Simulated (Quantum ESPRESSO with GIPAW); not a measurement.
# Parts of the ¹⁹F shielding in BaZrF₆

BaZrF₆, orthorhombic, space group Cmme (No. 67). Shieldings were computed by the GIPAW method with PBEsol in Quantum ESPRESSO, after the atoms had been relaxed in the given cell. The method adds up four parts: the currents of the core electrons, of the valence electrons as smooth waves, and two corrections for what these waves miss close to the nucleus, one diamagnetic and one paramagnetic.

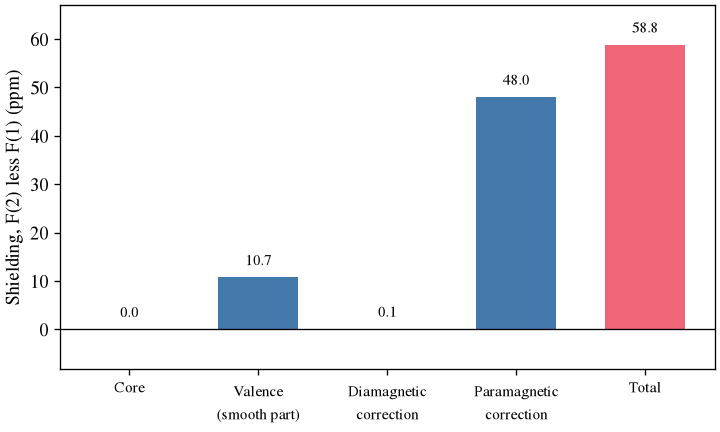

| site | neighbours | core | valence | diamagnetic corr. | paramagnetic corr. | shielding (ppm) |
| --- | --- | --- | --- | --- | --- | --- |
| F(1) | one Zr and two Ba at 2.03 to 2.95 Å | 305.8 | 49.1 | 43.1 | −320.9 | 77.1 |
| F(2) | two Zr and one Ba at 2.24 to 2.61 Å | 305.8 | 59.8 | 43.2 | −272.9 | 135.9 |

F(2) is shielded by 58.8 ppm more than F(1). Most of this, 48.0 ppm, comes from the paramagnetic correction. The core part is that of the free atom and so the same on both. The paramagnetic part depends on how easily the field mixes filled with empty states around the atom, which is where neighbours and bonds tell.

Measured cost of this study's runs, whether or not they are used above (PBEsol, BaZrF6, 16 atoms, k-mesh 2×2×3, cutoff 55 Ry), all on 4 MPI ranks of AMD EPYC 9R45 (Zen 5), shared host:

| program | run | wall time |
| --- | --- | --- |
| Quantum ESPRESSO | SCF | 42 s |
| Quantum ESPRESSO's gipaw.x | NMR shieldings | 4.6 min |

Each time is that of one step. Some steps read the files of earlier runs, which need not all be listed here.

[This study's Quantum ESPRESSO runs used a patched development version (8.0dev).]
